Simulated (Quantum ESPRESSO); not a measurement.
# Angle-resolved view of the (110) face of bcc W (10-atom slab), part 2 of 4

Wanted: the bands by layer, the work function or ionisation potential, and valence spectra of the (110) face of bcc W (10-atom slab). Spin–orbit coupling is left out of the bands unless a step names it.

From the literature, measured:
- Work function, clean W(110), literature thermionic value: 5.25 eV (thermionic emission (literature); single crystal used for calibration; Literature thermionic value used here to calibrate the spectrometer). Quoted in “Viable thermionic emission from graphene-covered metals”, 2012, arxiv:1204.5260.
- Band energy, binding energy below Fermi level of the Dirac-like surface resonance crossing at surface Gamma (kx = 0, ky = 0): 1.25 eV (spin-resolved time-of-flight momentum microscopy (ARPES); clean W(110) single-crystal surface; Surface resonance overlapping bulk bands, not a true gap state; crossing energy read from momentum-microscopy band sections.). “Spin texture of time-reversal symmetry invariant surface states on W(110)”, 2016, pmc:4942615.
- Work function, clean W(110): 5.22 eV (Literature experimental value quoted in the paper's theory part, without source or temperature). Quoted in “Observation of hydrogen-induced Dzyaloshinskii-Moriya interaction and reversible switching of magnetic chirality”, 2021, arxiv:2103.01166.

Quantum ESPRESSO 7.5; DFT, PBEsol, plane waves, ultrasoft GBRV pseudopotentials, scalar-relativistic.

So far: Starting point; Relaxing the atoms.

## 3. Self-consistent run

The self-consistent run comes first.

Contents of scf.in:

```
&control
  calculation = 'scf'
  prefix = 'pes'
  outdir = './tmp'
  pseudo_dir = './pp'
  tprnfor = .true.
/
&system
  ibrav = 0
  nat = 10
  ntyp = 1
  ecutwfc = 40.0
  ecutrho = 200.0
  occupations = 'smearing'
  nbnd = 80
  smearing = 'fd'
  degauss = 0.00367
/
&electrons
  conv_thr = 6e-08
  mixing_beta = 0.3
  electron_maxstep = 120
  mixing_mode = 'local-TF'
/
ATOMIC_SPECIES
W 183.8400 w_pbesol_v1.2.uspp.F.UPF
CELL_PARAMETERS angstrom
 3.164999890 0.000000000 0.000000000
 1.582499940 2.237993580 0.000000000
 0.000000000 0.000000000 34.141936210
ATOMIC_POSITIONS crystal
W 0.000000000 0.000000000 0.793393370
W 0.500000000 0.000000000 0.730387630
W 0.000000000 0.000000000 0.664092760
W 0.500000000 0.000000000 0.598324520
W 0.000000000 0.000000000 0.532774840
W 0.500000000 0.000000000 0.467225160
W 0.000000000 0.000000000 0.401675480
W 0.500000000 0.000000000 0.335907240
W 0.000000000 0.000000000 0.269612370
W 0.500000000 0.000000000 0.206606630
K_POINTS automatic
16 16 1 0 0 0
```

Command:

```sh
$ OMP_NUM_THREADS=1 mpirun -n 4 pw.x -nk 4 -in scf.in > scf.out
```

Output:

```text
[banner, memory and clock lines left out]
Program PWSCF v.7.5 starts

          URL

     Message from routine setup:
     using ibrav=0 with symmetry is DISCOURAGED, use correct ibrav instead

     G-vector sticks info

     bravais-lattice index     =            0
     lattice parameter (alat)  =       5.9810  a.u.
     unit-cell volume          =    1631.9892 (a.u.)^3
     number of atoms/cell      =           10
     number of atomic types    =            1
     number of electrons       =       140.00
     number of Kohn-Sham states=           80
     kinetic-energy cutoff     =      40.0000  Ry
     charge density cutoff     =     200.0000  Ry
     scf convergence threshold =      6.0E-08
     mixing beta               =       0.3000
     number of iterations used =            8  local-TF  mixing
     Exchange-correlation= SLA  PW   PSX  PSC
                           (   1   4  10   8   0   0   0)

     celldm(1)=   5.980983  celldm(2)=   0.000000  celldm(3)=   0.000000
     celldm(4)=   0.000000  celldm(5)=   0.000000  celldm(6)=   0.000000

     crystal axes: (cart. coord. in units of alat)
               a(1) = (   1.000000   0.000000   0.000000 )
               a(2) = (   0.500000   0.707107   0.000000 )
               a(3) = (   0.000000   0.000000  10.787342 )

     reciprocal axes: (cart. coord. in units 2 pi/alat)
               b(1) = (  1.000000 -0.707107  0.000000 )
               b(2) = (  0.000000  1.414213  0.000000 )
               b(3) = (  0.000000  0.000000  0.092701 )

     PseudoPot. # 1 for W  read from file:
     ./pp/w_pbesol_v1.2.uspp.F.UPF
     Pseudo is Ultrasoft + core correction, Zval = 14.0
     Generated by new atomic code, or converted to UPF format
     Using radial grid of  923 points,  8 beta functions with:
                l(1) =   0
                l(2) =   0
                l(3) =   0
                l(4) =   1
                l(5) =   1
                l(6) =   2
                l(7) =   2
                l(8) =   3
     Q(r) pseudized with  6 coefficients,  rinner =    1.350   1.350   1.350
                                                       1.350   1.350   1.350
                                                       1.350

     atomic species   valence    mass     pseudopotential
     W                14.00   183.84000     W ( 1.00)

      8 Sym. Ops., with inversion, found ( 4 have fractional translation)

   Cartesian axes

     site n.     atom                  positions (alat units)
         1        W      tau(   1) = (   0.0000000   0.0000000   8.5586056  )
         2        W      tau(   2) = (   0.5000000   0.0000000   7.8789411  )
         3        W      tau(   3) = (   0.0000000   0.0000000   7.1637957  )
         4        W      tau(   4) = (   0.5000000   0.0000000   6.4543312  )
         5        W      tau(   5) = (   0.0000000   0.0000000   5.7472244  )
         6        W      tau(   6) = (   0.5000000   0.0000000   5.0401176  )
         7        W      tau(   7) = (   0.0000000   0.0000000   4.3330108  )
         8        W      tau(   8) = (   0.5000000   0.0000000   3.6235463  )
         9        W      tau(   9) = (   0.0000000   0.0000000   2.9084008  )
        10        W      tau(  10) = (   0.5000000   0.0000000   2.2287364  )

     number of k points=    73  Fermi-Dirac smearing, width (Ry)=  0.0037
                       cart. coord. in units 2pi/alat
        k(    1) = (   0.0000000   0.0000000   0.0000000), wk =   0.0078125
        k(    2) = (   0.0000000   0.0883883   0.0000000), wk =   0.0156250
        k(    3) = (   0.0000000   0.1767766   0.0000000), wk =   0.0156250
        k(    4) = (   0.0000000   0.2651650   0.0000000), wk =   0.0156250
        k(    5) = (   0.0000000   0.3535533   0.0000000), wk =   0.0156250
        k(    6) = (   0.0000000   0.4419416   0.0000000), wk =   0.0156250
        k(    7) = (   0.0000000   0.5303299   0.0000000), wk =   0.0156250
        k(    8) = (   0.0000000   0.6187182   0.0000000), wk =   0.0156250
        k(    9) = (   0.0000000  -0.7071066   0.0000000), wk =   0.0078125
        k(   10) = (   0.0625000  -0.0441942   0.0000000), wk =   0.0312500
        k(   11) = (   0.0625000   0.1325825   0.0000000), wk =   0.0312500
        k(   12) = (   0.0625000   0.2209708   0.0000000), wk =   0.0312500
        k(   13) = (   0.0625000   0.3093591   0.0000000), wk =   0.0312500
        k(   14) = (   0.0625000   0.3977474   0.0000000), wk =   0.0312500
        k(   15) = (   0.0625000   0.4861358   0.0000000), wk =   0.0312500
        k(   16) = (   0.0625000   0.5745241   0.0000000), wk =   0.0312500
[...]
k(   66) = (   0.4375000  -0.9280774   0.0000000), wk =   0.0312500
        k(   67) = (   0.4375000  -0.8396890   0.0000000), wk =   0.0312500
        k(   68) = (   0.4375000  -0.7513007   0.0000000), wk =   0.0312500
        k(   69) = (  -0.5000000   0.3535533   0.0000000), wk =   0.0156250
        k(   70) = (  -0.5000000   0.4419416   0.0000000), wk =   0.0312500
        k(   71) = (  -0.5000000   0.5303299   0.0000000), wk =   0.0312500
        k(   72) = (  -0.5000000   0.6187182   0.0000000), wk =   0.0312500
        k(   73) = (  -0.5000000   0.7071066   0.0000000), wk =   0.0156250

     Dense  grid:    77941 G-vectors     FFT dimensions: (  30,  24, 300)

     Smooth grid:    55707 G-vectors     FFT dimensions: (  30,  24, 270)

     Initial potential from superposition of free atoms

     starting charge     138.9969, renormalised to     140.0000

     negative rho (up, down):  6.133E-01 0.000E+00
     Starting wfcs are  130 randomized atomic wfcs

     per-process dynamical memory:   245.9 Mb

     Self-consistent Calculation

     iteration #  1     ecut=    40.00 Ry     beta= 0.30
     Davidson diagonalization with overlap
     ethr =  1.00E-02,  avg # of iterations =  2.0

     negative rho (up, down):  6.123E-01 0.000E+00

     total energy              =   -1590.33663199 Ry
     estimated scf accuracy    <       2.00855977 Ry

     iteration #  2     ecut=    40.00 Ry     beta= 0.30
     Davidson diagonalization with overlap
     ethr =  1.43E-03,  avg # of iterations =  1.0

     negative rho (up, down):  6.141E-01 0.000E+00

     total energy              =   -1590.13983017 Ry
     estimated scf accuracy    <       1.04837849 Ry

     iteration #  3     ecut=    40.00 Ry     beta= 0.30
     Davidson diagonalization with overlap
     ethr =  7.49E-04,  avg # of iterations =  1.7

     negative rho (up, down):  6.228E-01 0.000E+00

     total energy              =   -1590.17391807 Ry
[...]
-24.7046 -24.7036 -24.6524 -24.6522 -24.6490 -24.6485 -24.6401 -24.6399
   -24.6362 -24.6359 -24.6256 -24.6218 -24.5266 -24.5266 -24.3904 -24.3904
     3.5572   3.8630   4.3498   4.9899   5.7039   6.3348   6.7291   6.8265
     6.9306   6.9366   9.5685   9.6724   9.8467  10.1118  10.4625  10.8484
    11.2278  11.2462  11.3749  11.4569  11.5451  11.6288  11.7374  11.8115
    11.8314  11.9379  11.9380  11.9698  12.0625  12.2517  12.6943  12.8695
    13.3637  13.5517  13.8108  14.2697  14.6570  14.7001  14.8187  14.9156

          k = 0.0000 0.0884 0.0000 (  6927 PWs)   bands (ev):

   -61.0673 -61.0584 -61.0369 -61.0208 -60.9986 -60.9767 -60.9620 -60.9423
   -60.8344 -60.8344 -25.8799 -25.8121 -25.7102 -25.5690 -25.3807 -25.1760
   -25.0553 -25.0303 -24.9889 -24.9785 -24.9372 -24.8635 -24.8124 -24.7867
   -24.7217 -24.7125 -24.6936 -24.6934 -24.6789 -24.6788 -24.6784 -24.6778
   -24.6647 -24.6647 -24.6642 -24.6484 -24.5434 -24.5434 -24.4327 -24.4327
     3.7460   4.0493   4.5323   5.1679   5.8783   6.5096   6.9057   6.9964
[...]
k = 0.0000 0.1768 0.0000 (  6925 PWs)   bands (ev):

[...]
k = 0.0000 0.2652 0.0000 (  6893 PWs)   bands (ev):

[...]
k = 0.0000 0.3536 0.0000 (  6899 PWs)   bands (ev):

[...]
k = 0.0000 0.4419 0.0000 (  6920 PWs)   bands (ev):

[...]
k = 0.0000 0.5303 0.0000 (  6954 PWs)   bands (ev):

[...]
k = 0.0000 0.6187 0.0000 (  6966 PWs)   bands (ev):

[...]
k = 0.0000-0.7071 0.0000 (  6966 PWs)   bands (ev):

[...]
k = 0.0625-0.0442 0.0000 (  6924 PWs)   bands (ev):

[...]
k = 0.0625 0.1326 0.0000 (  6939 PWs)   bands (ev):

[...]
k = 0.0625 0.2210 0.0000 (  6906 PWs)   bands (ev):

[...]
k = 0.0625 0.3094 0.0000 (  6891 PWs)   bands (ev):

[...]
k = 0.0625 0.3977 0.0000 (  6899 PWs)   bands (ev):

[...]
k = 0.0625 0.4861 0.0000 (  6960 PWs)   bands (ev):

[...]
k = 0.0625 0.5745 0.0000 (  6980 PWs)   bands (ev):

[...]
k = 0.0625-0.7513 0.0000 (  7000 PWs)   bands (ev):

[...]
k = 0.1250-0.0884 0.0000 (  6945 PWs)   bands (ev):

[...]
k = 0.1250 0.0000 0.0000 (  6930 PWs)   bands (ev):

[...]
k = 0.1250 0.1768 0.0000 (  6943 PWs)   bands (ev):

[...]
k = 0.1250-0.7955 0.0000 (  7004 PWs)   bands (ev):

[...]
k = 0.1250-0.7071 0.0000 (  7014 PWs)   bands (ev):

[...]
k = 0.1875-0.1326 0.0000 (  6962 PWs)   bands (ev):

[...]
k = 0.1875-0.0442 0.0000 (  6978 PWs)   bands (ev):

[...]
k = 0.1875-0.8397 0.0000 (  6986 PWs)   bands (ev):

[...]
k = 0.1875-0.7513 0.0000 (  7004 PWs)   bands (ev):

[...]
k = 0.2500-0.1768 0.0000 (  6977 PWs)   bands (ev):

[...]
k = 0.2500-0.0884 0.0000 (  6992 PWs)   bands (ev):

[...]
k = 0.2500 0.0000 0.0000 (  7012 PWs)   bands (ev):

[...]
k = 0.2500 0.2652 0.0000 (  6977 PWs)   bands (ev):

[...]
k = 0.2500 0.3536 0.0000 (  6965 PWs)   bands (ev):

[...]
k = 0.2500 0.4419 0.0000 (  6949 PWs)   bands (ev):

[...]
k = 0.2500-0.8839 0.0000 (  6961 PWs)   bands (ev):

[...]
k = 0.2500-0.7955 0.0000 (  6996 PWs)   bands (ev):

[...]
k = 0.2500-0.7071 0.0000 (  6984 PWs)   bands (ev):

[...]
k = 0.3125-0.2210 0.0000 (  7000 PWs)   bands (ev):

[...]
k = 0.3125 0.3094 0.0000 (  6991 PWs)   bands (ev):

[...]
k = 0.3125 0.3977 0.0000 (  6979 PWs)   bands (ev):

[...]
k = 0.3750 0.0000 0.0000 (  6992 PWs)   bands (ev):

[...]
k = 0.3750 0.3536 0.0000 (  6978 PWs)   bands (ev):

[...]
k = 0.4375-0.3094 0.0000 (  7004 PWs)   bands (ev):

[...]
k = 0.4375-0.2210 0.0000 (  7018 PWs)   bands (ev):

[...]
k = 0.4375-0.1326 0.0000 (  6997 PWs)   bands (ev):

[...]
k = 0.4375-0.0442 0.0000 (  7001 PWs)   bands (ev):

[...]
k = 0.4375-1.0165 0.0000 (  6989 PWs)   bands (ev):

[...]
k = 0.4375-0.9281 0.0000 (  6966 PWs)   bands (ev):

[...]
k = 0.4375-0.8397 0.0000 (  6995 PWs)   bands (ev):

[...]
k = 0.4375-0.7513 0.0000 (  6986 PWs)   bands (ev):

[...]
k =-0.5000 0.3536 0.0000 (  6964 PWs)   bands (ev):

[...]
k =-0.5000 0.4419 0.0000 (  7002 PWs)   bands (ev):

[...]
k =-0.5000 0.5303 0.0000 (  6988 PWs)   bands (ev):

[...]
k =-0.5000 0.6187 0.0000 (  7003 PWs)   bands (ev):

[...]
k =-0.5000 0.7071 0.0000 (  7012 PWs)   bands (ev):

[...]
-25.4576 -25.4188 -25.3322 -25.2775 -25.2677 -25.2423 -25.2416 -25.2154
   -25.1776 -25.1401 -25.1365 -25.1103 -25.0868 -25.0802 -24.9794 -24.9673
   -24.9143 -24.9142 -24.8696 -24.8504 -24.8028 -24.7871 -24.7357 -24.7317
     7.8961   7.9292   7.9986   8.1335   8.3529   8.6380   8.9811   9.3646
     9.7761   9.8428   9.8618   9.8822   9.9487   9.9745  10.0484  10.1073
    10.1190  10.1618  10.2306  10.4611  10.6689  10.7965  10.9152  11.0972
    11.3277  11.4422  11.5449  11.8665  12.2270  12.2461  12.3120  12.8135
    13.2801  13.8611  14.4455  14.4945  14.7881  15.1091  15.4743  15.6350

     the Fermi energy is    13.1110 ev

!    total energy              =   -1590.17786076 Ry
     estimated scf accuracy    <       0.00000004 Ry
     smearing contrib. (-TS)   =      -0.00364623 Ry
     internal energy E=F+TS    =   -1590.17421453 Ry

     The total energy is F=E-TS. E is the sum of the following terms:
     one-electron contribution =  -12768.46214631 Ry
     hartree contribution      =    6420.46853125 Ry
     xc contribution           =    -409.98308340 Ry
     ewald contribution        =    5167.80248393 Ry

     convergence has been achieved in  17 iterations

     negative rho (up, down):  6.377E-01 0.000E+00

     Forces acting on atoms (cartesian axes, Ry/au):

     atom    1 type  1   force =     0.00000000    0.00000000   -0.00410878
     atom    2 type  1   force =     0.00000000    0.00000000   -0.00735779
     atom    3 type  1   force =     0.00000000    0.00000000    0.00277071
     atom    4 type  1   force =     0.00000000    0.00000000    0.00390284
     atom    5 type  1   force =     0.00000000    0.00000000   -0.00217693
     atom    6 type  1   force =     0.00000000    0.00000000    0.00217693
     atom    7 type  1   force =     0.00000000   -0.00000000   -0.00390284
     atom    8 type  1   force =     0.00000000   -0.00000000   -0.00277071
     atom    9 type  1   force =     0.00000000   -0.00000000    0.00735779
     atom   10 type  1   force =     0.00000000    0.00000000    0.00410878

     Total force =     0.014048     Total SCF correction =     0.001488
     SCF correction compared to forces is large: reduce conv_thr to get better values

     XML data file, charge density, pseudopotentials, collected wavefunctions

                                        0.00s GPU  (    1486 calls)
```

Elapsed: 7.4 min, on 4 MPI ranks of Arm Neoverse V2, shared host.

Numbers from this step:

```
free energy  : -21635.4720 eV
Fermi energy : 13.11 eV
```

## 4. Planar potential and vacuum level

pp.x writes the bare plus Hartree potential and average.x takes its planar mean, whose flat part in the vacuum is the vacuum level.

Contents of pp.in:

```
&inputpp
  prefix = 'pes'
  outdir = './tmp'
  filplot = 'v.dat'
  plot_num = 11
/
```

Contents of average.in:

```
1
v.dat
1.0
400
3
3.779
```

Command:

```sh
$ OMP_NUM_THREADS=1 pp.x -in pp.in > pp.out
$ OMP_NUM_THREADS=1 average.x < average.in > average.out
```

Output:

```text
[banner, memory and clock lines left out]
Program POST-PROC v.7.5 starts

          URL

     ./tmp/pes.save/

     IMPORTANT: XC functional enforced from input :
     Exchange-correlation= PBESOL
                           (   1   4  10   8   0   0   0)
     Any further DFT definition will be discarded
     Please, verify this is what you really want

     G-vector sticks info

     negative rho (up, down):  6.377E-01 0.000E+00

     Calling punch_plot, plot_num =  11
     Writing data to file  v.dat
     Message from routine chdens:
     namelist plot not found or invalid, exiting
```

Run time: 1.9 s. Hardware: 1 MPI rank.

This step gave:

- work function, upper face: 4.905 eV
- work function, lower face: 4.905 eV

The planar mean, electrostatic potential oscillates, so the rows of the table below give means over windows of 2.22 Å about each position, cut where the curve ends. Its maxima inside the range that stand out by 2 % of the span (Å: eV): 8.1: -3.46, 10.3: -2.47, 12.6: -2.62, 14.9: -2.67, 17.1: -2.64, 19.3: -2.67, 21.5: -2.62, 23.8: -2.47, 26.0: -3.46. Its minima: 7.1: -15.1, 9.2: -15.6, 11.4: -15.5, 13.7: -15.5, 16.0: -15.5, 18.2: -15.5, 20.4: -15.5, 22.7: -15.5, 24.9: -15.6, 27.1: -15.1.

From the Fermi level. Table of planar mean, electrostatic potential by z; means over each step:

```csv
z (Å),"planar mean, electrostatic potential (eV)"
1.11,4.91
3.33,4.88
5.55,0.548
7.77,-9.84
9.99,-9.34
12.21,-9.39
14.43,-9.46
16.65,-9.44
18.87,-9.46
21.09,-9.41
23.31,-9.34
25.53,-9.96
27.75,-6.45
29.97,4.73
32.19,4.90
```

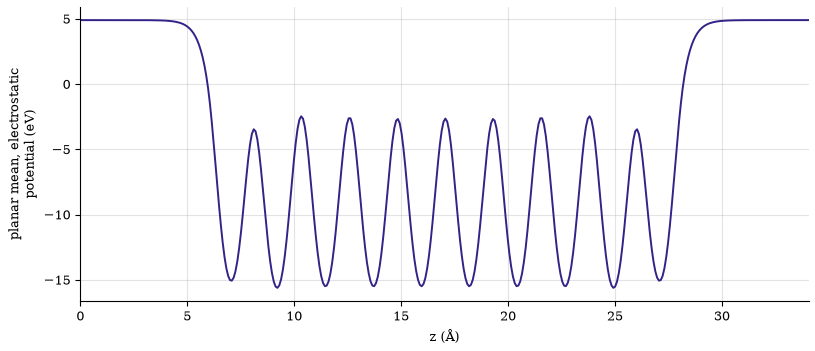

Planar mean, electrostatic potential, plotted against z.

(Part 2 of 4 ends here.)

[Logs are printed without paths, hosts, clocks, repeated set-up lines and the standing remarks that a program may print on its own settings, such as how far it seeks lower states.]

[Hosts, paths, dates, database ids (printed as entryN), source tags and the programs' standing remarks are cut or masked in the printed files.]

[Maps of the electrostatic potential energy from the unnamed code leave out the sawtooth potential of an applied field or a dipole correction, so their vacuum need not be flat; work functions include it.]
